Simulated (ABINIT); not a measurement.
# Sn$_{2}$Ir: positron calculation (part 1 of 2)

- system: Sn$_{2}$Ir (3 atoms in the cell)
- method: Kohn-Sham DFT of a periodic cell, PBEsol, JTH PAW PBE v2.0 sp, no spin polarisation (ABINIT 10.8.3)

The structure derives from an entry of the Crystallography Open Database.

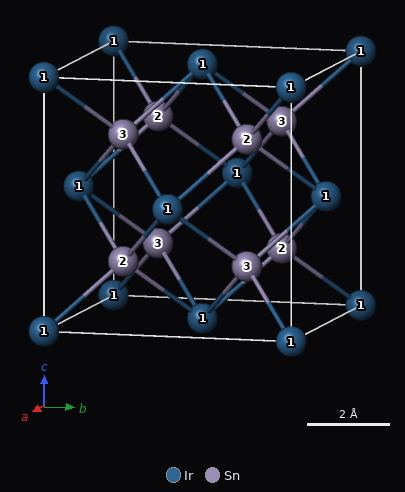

**Figure 1.** The input geometry (ball-and-stick view of the cell 4 times as large as that of the calculation, set on its symmetry axes, seen slightly off an axis; atoms are numbered from 1 in the order of the input). An atom can appear more than once, as a periodic image. Near neighbours in the periodic cell (some may lie outside the picture): Ir has 8 Sn at 2.74 Å; Sn has 4 Ir at 2.74 Å.

**Key numbers**

```tsv
quantity	value
outcome	converged
space group (tolerance 0.01 Å)	Fm-3m (225)
electrons treated	23
free energy	−2296.0238 eV
positron lifetime (one of the program's estimates)	203.4 ps
Fermi energy	4.971 eV
gap on the k-point mesh	none (metallic)
pressure	1.73 GPa
largest force (length of the vector)	under 0.001 eV/Å
hardware	1 thread of Arm Neoverse V1, 24 GiB of memory available, shared host
```

**Notes**

Points of doubt noted for this run: cutoff too low for stress; PAW basis incomplete for positron. Spin–orbit coupling is left out, which matters for Ir.

**Input file**
```
# Datasets
ndtset 2

# Pseudopotentials
pp_dirpath "./"
pseudos "Ir.GGA_PBE-JTH.xml, Sn.GGA_PBE-JTH_sp.xml"

# Structure
acell 3*1.0
rprim
     0.0000000000     5.9885420889     5.9885420889
     5.9885420889     0.0000000000     5.9885420889
     5.9885420889     5.9885420889     0.0000000000
ntypat 2
znucl 77 50
natom 3
typat 1 2 2
xred
            0.0            0.0            0.0
            3/4            3/4            3/4
            1/4            1/4            1/4

# Plane-wave basis
ecut 16.0
pawecutdg 32.0

# Exchange and correlation
ixc -116133

# SCF cycle
nstep 80

# Output
iomode 3
prteig 0
prtebands 0
prtwf 0

# Dataset 1: electrons
kptopt1 1
ngkpt1 5 5 5
nshiftk1 1
shiftk1 0.0 0.0 0.0
nband1 16
occopt1 7
tsmear1 0.2 eV
tolvrs1 1.0e-10
prtden1 1

# Dataset 2: positron in the electrons' density
positron2 1
ixcpositron2 11
getden2 1
kptopt2 0
nkpt2 1
kpt2 0.0 0.0 0.0
nband2 1
occopt2 2
occ2 1.0
posocc2 1.0
toldfe2 1.0e-7
nline2 10
nnsclo2 2
optforces2 0
optstress2 0
prtden2 0
```

Launched with:
```bash
abinit run.abi > log 2>&1
```

**What the program printed**
```
.Version 10.8.3 of ABINIT
 DATASET    1 : space group Fm -3 m (#225); Bravais cF (face-center cubic)
================================================================================
 Values of the parameters that define the memory need for DATASET  1.
     intxc =       0    ionmov =       0      iscf =      17    lmnmax =      18
     lnmax =       6     mgfft =      32  mpssoang =       3    mqgrid =    3001
     natom =       3  nloc_mem =       2    nspden =       1   nspinor =       1
    nsppol =       1      nsym =      48    n1xccc =       1    ntypat =       2
    occopt =       7   xclevel =       2
       mpw =        1326          nfft =       32768          nkpt =          10
 PAW method is used; the additional fine FFT grid is defined by:
   mgfftf=        45    nfftf =     91125
================================================================================
================================================================================

 DATASET    2 : space group Fm -3 m (#225); Bravais cF (face-center cubic)
================================================================================
 Values of the parameters that define the memory need for DATASET  2.
     intxc =       0    ionmov =       0      iscf =      17    lmnmax =      18
     lnmax =       6     mgfft =      32  mpssoang =       3    mqgrid =    3001
     natom =       3  nloc_mem =       2    nspden =       1   nspinor =       1
    nsppol =       1      nsym =      48    n1xccc =       1    ntypat =       2
    occopt =       2   xclevel =       2
       mpw =         682          nfft =       32768          nkpt =           1
 PAW method is used; the additional fine FFT grid is defined by:
   mgfftf=        45    nfftf =     91125
================================================================================
================================================================================

--------------------------------------------------------------------------------
------------- Echo of variables that govern the present computation ------------
--------------------------------------------------------------------------------
 -outvars: echo values of preprocessed input variables --------
            acell      1.0000000000E+00  1.0000000000E+00  1.0000000000E+00 Bohr
              amu      1.92220000E+02  1.18710000E+02
             ecut      1.60000000E+01 Hartree
           getden1          0
           getden2          1
              ixc     -116133
      ixcpositron1          1
      ixcpositron2         11
           jdtset        1    2
           kptopt1          1
           kptopt2          0
         kptrlatt        5    0    0      0    5    0      0    0    5
          kptrlen1     4.23453872E+01
          kptrlen2     3.00000000E+01
            natom           3
            nband1         16
            nband2          1
           ndtset           2
            ngfft          32      32      32
          ngfftdg          45      45      45
             nkpt1         10
             nkpt2          1
            nline1          4
            nline2         10
           nnsclo1          0
           nnsclo2          2
            nstep          80
             nsym          48
           ntypat           2
           occopt1          7
           occopt2          2
        optforces1          2
        optforces2          0
        optstress1          1
        optstress2          0
        pawecutdg      3.20000000E+01 Hartree
         positron1          0
         positron2          1
           prtden1          1
           prtden2          0
        prtebands           0
           prteig           0
            prtwf           0
            rprim      0.0000000000E+00  5.9885420889E+00  5.9885420889E+00
                       5.9885420889E+00  0.0000000000E+00  5.9885420889E+00
                       5.9885420889E+00  5.9885420889E+00  0.0000000000E+00
           shiftk1     0.00000000E+00  0.00000000E+00  0.00000000E+00
           shiftk2     5.00000000E-01  5.00000000E-01  5.00000000E-01
          spgroup         225
           toldfe1     0.00000000E+00 Hartree
           toldfe2     1.00000000E-07 Hartree
           tolvrs1     1.00000000E-10
           tolvrs2     0.00000000E+00
           tsmear1     7.34986444E-03 Hartree
           tsmear2     1.00000000E-02 Hartree
            typat      1  2  2
           useylm           1
           xangst      0.0000000000E+00  0.0000000000E+00  0.0000000000E+00
                       4.7534999967E+00  4.7534999967E+00  4.7534999967E+00
                       1.5844999989E+00  1.5844999989E+00  1.5844999989E+00
            xcart      0.0000000000E+00  0.0000000000E+00  0.0000000000E+00
                       8.9828131333E+00  8.9828131333E+00  8.9828131333E+00
                       2.9942710444E+00  2.9942710445E+00  2.9942710444E+00
             xred      0.0000000000E+00  0.0000000000E+00  0.0000000000E+00
                       7.5000000000E-01  7.5000000000E-01  7.5000000000E-01
                       2.5000000000E-01  2.5000000000E-01  2.5000000000E-01
            znucl       77.00000   50.00000

================================================================================

 chkinp: Checking input parameters for consistency, jdtset=   1.

 chkinp: Checking input parameters for consistency, jdtset=   2.

================================================================================
== DATASET  1 ==================================================================

--- !DatasetInfo
iteration_state: {dtset: 1, }
dimensions: {natom: 3, nkpt: 10, mband: 16, nsppol: 1, nspinor: 1, nspden: 1, mpw: 1326, }
cutoff_energies: {ecut:  16.0, pawecutdg:  32.0, }
electrons: {nelect:   2.30000000E+01, charge:   0.00000000E+00, occopt:   7.00000000E+00, tsmear:   7.34986444E-03, }
meta: {optdriver: 0, ionmov: 0, optcell: 0, iscf: 17, paral_kgb: 0, }
...

 Real(R)+Recip(G) space primitive vectors, cartesian coordinates (Bohr,Bohr^-1):
 R(1)=  0.0000000  5.9885421  5.9885421  G(1)= -0.0834928  0.0834928  0.0834928
 R(2)=  5.9885421  0.0000000  5.9885421  G(2)=  0.0834928 -0.0834928  0.0834928
 R(3)=  5.9885421  5.9885421  0.0000000  G(3)=  0.0834928  0.0834928 -0.0834928
 Unit cell volume ucvol=  4.2952981E+02 bohr^3
 Angles (23,13,12)=  6.00000000E+01  6.00000000E+01  6.00000000E+01 degrees

 Coarse grid specifications (used for wave-functions):

 getcut: wavevector=  0.0000  0.0000  0.0000  ngfft=  32  32  32
         ecut(hartree)=     16.000   => boxcut(ratio)=   2.09840

 Fine grid specifications (used for densities):

 getcut: wavevector=  0.0000  0.0000  0.0000  ngfft=  45  45  45
         ecut(hartree)=     32.000   => boxcut(ratio)=   2.04022

--- Pseudopotential description ------------------------------------------------
- pspini: atom type   1  psp file is ./Ir.GGA_PBE-JTH.xml
 Pseudopotential format is: paw10
 basis_size (lnmax)=  6 (lmn_size= 18), orbitals=   0   0   1   1   2   2
 Spheres core radius: rc_sph= 2.51065676
 Shapefunction is SIN type: shapef(r)=[sin(pi*r/rshp)/(pi*r/rshp)]**2
 Radius for shape functions =  2.20407242
 Compensation charge density is not taken into account in XC energy/potential

- pspini: atom type   2  psp file is ./Sn.GGA_PBE-JTH_sp.xml
 Pseudopotential format is: paw10
 basis_size (lnmax)=  5 (lmn_size= 13), orbitals=   0   0   1   1   2
 Spheres core radius: rc_sph= 2.70161971
 Shapefunction is SIN type: shapef(r)=[sin(pi*r/rshp)/(pi*r/rshp)]**2
 Radius for shape functions =  2.11181860
 Compensation charge density is not taken into account in XC energy/potential

   2.09613487E+03                                ecore*ucvol(ha*bohr**3)
--------------------------------------------------------------------------------

================================================================================

--- !BeginCycle
iteration_state: {dtset: 1, }
solver: {iscf: 17, nstep: 80, nline: 4, wfoptalg: 10, }
tolerances: {tolvrs: 1.00E-10, }
...

     iter   Etot(hartree)      deltaE(h)  residm     nres2
 ETOT  1  -82.737258870170    -8.274E+01 1.962E+01 8.355E+00
 ETOT  2  -84.407066407036    -1.670E+00 2.728E-02 5.190E+00
 ETOT  3  -84.381880035915     2.519E-02 7.058E-03 5.769E-01
 ETOT  4  -84.379423328933     2.457E-03 5.506E-03 2.566E-01
 ETOT  5  -84.377207792771     2.216E-03 3.767E-03 1.236E-02
 ETOT  6  -84.377287400686    -7.961E-05 3.202E-03 3.251E-03
 ETOT  7  -84.377323794521    -3.639E-05 1.785E-03 1.558E-03
 ETOT  8  -84.377316637354     7.157E-06 1.828E-03 8.513E-05
 ETOT  9  -84.377317614049    -9.767E-07 5.087E-04 5.795E-06
 ETOT 10  -84.377317656695    -4.265E-08 6.025E-04 3.210E-07
 ETOT 11  -84.377317661920    -5.225E-09 3.287E-04 2.851E-07
 ETOT 12  -84.377317661285     6.355E-10 2.302E-04 2.546E-09
 ETOT 13  -84.377317661476    -1.911E-10 3.216E-04 8.556E-10
 ETOT 14  -84.377317661493    -1.766E-11 2.254E-04 5.812E-11

 At SCF step   14       nres2   =  5.81E-11 < tolvrs=  1.00E-10 =>converged.

 Cartesian components of stress tensor (hartree/bohr^3)
  sigma(1 1)= -5.86382131E-05  sigma(3 2)=  0.00000000E+00
  sigma(2 2)= -5.86382131E-05  sigma(3 1)=  0.00000000E+00
  sigma(3 3)= -5.86382131E-05  sigma(2 1)=  0.00000000E+00

--- !ResultsGS
iteration_state: {dtset: 1, }
comment   : Summary of ground state results
lattice_vectors:
- [  0.0000000,   5.9885421,   5.9885421, ]
- [  5.9885421,   0.0000000,   5.9885421, ]
- [  5.9885421,   5.9885421,   0.0000000, ]
lattice_lengths: [   8.46908,    8.46908,    8.46908, ]
lattice_angles: [ 60.000,  60.000,  60.000, ] # degrees, (23, 13, 12)
lattice_volume:   4.2952981E+02
convergence: {deltae: -1.766E-11, res2:  5.812E-11, residm:  2.254E-04, diffor: null, }
etotal    :  -8.43773177E+01
entropy   :   0.00000000E+00
fermie    :   1.82686985E-01
cartesian_stress_tensor: # hartree/bohr^3
- [ -5.86382131E-05,   0.00000000E+00,   0.00000000E+00, ]
- [  0.00000000E+00,  -5.86382131E-05,   0.00000000E+00, ]
- [  0.00000000E+00,   0.00000000E+00,  -5.86382131E-05, ]
pressure_GPa:   1.7252E+00
xred      :
- [  0.0000E+00,   0.0000E+00,   0.0000E+00, Ir]
- [  7.5000E-01,   7.5000E-01,   7.5000E-01, Sn]
- [  2.5000E-01,   2.5000E-01,   2.5000E-01, Sn]
cartesian_forces: # hartree/bohr
- [ -1.87347019E-30,  -0.00000000E+00,  -1.16774872E-46, ]
- [  3.57130255E-30,  -3.68839444E-30,   1.58074047E-30, ]
- [ -1.69783236E-30,   3.68839444E-30,  -1.58074047E-30, ]
force_length_stats: {min:   1.87347019E-30, max:   5.37188942E-30, mean:   3.86753658E-30, }
...

 Integrated electronic density in atomic spheres:
 ------------------------------------------------
 Atom  Sphere_radius  Integrated_density
    1        2.51066         13.62765901
    2        2.70162          2.62534127
    3        2.70162          2.62534127

================================================================================
```
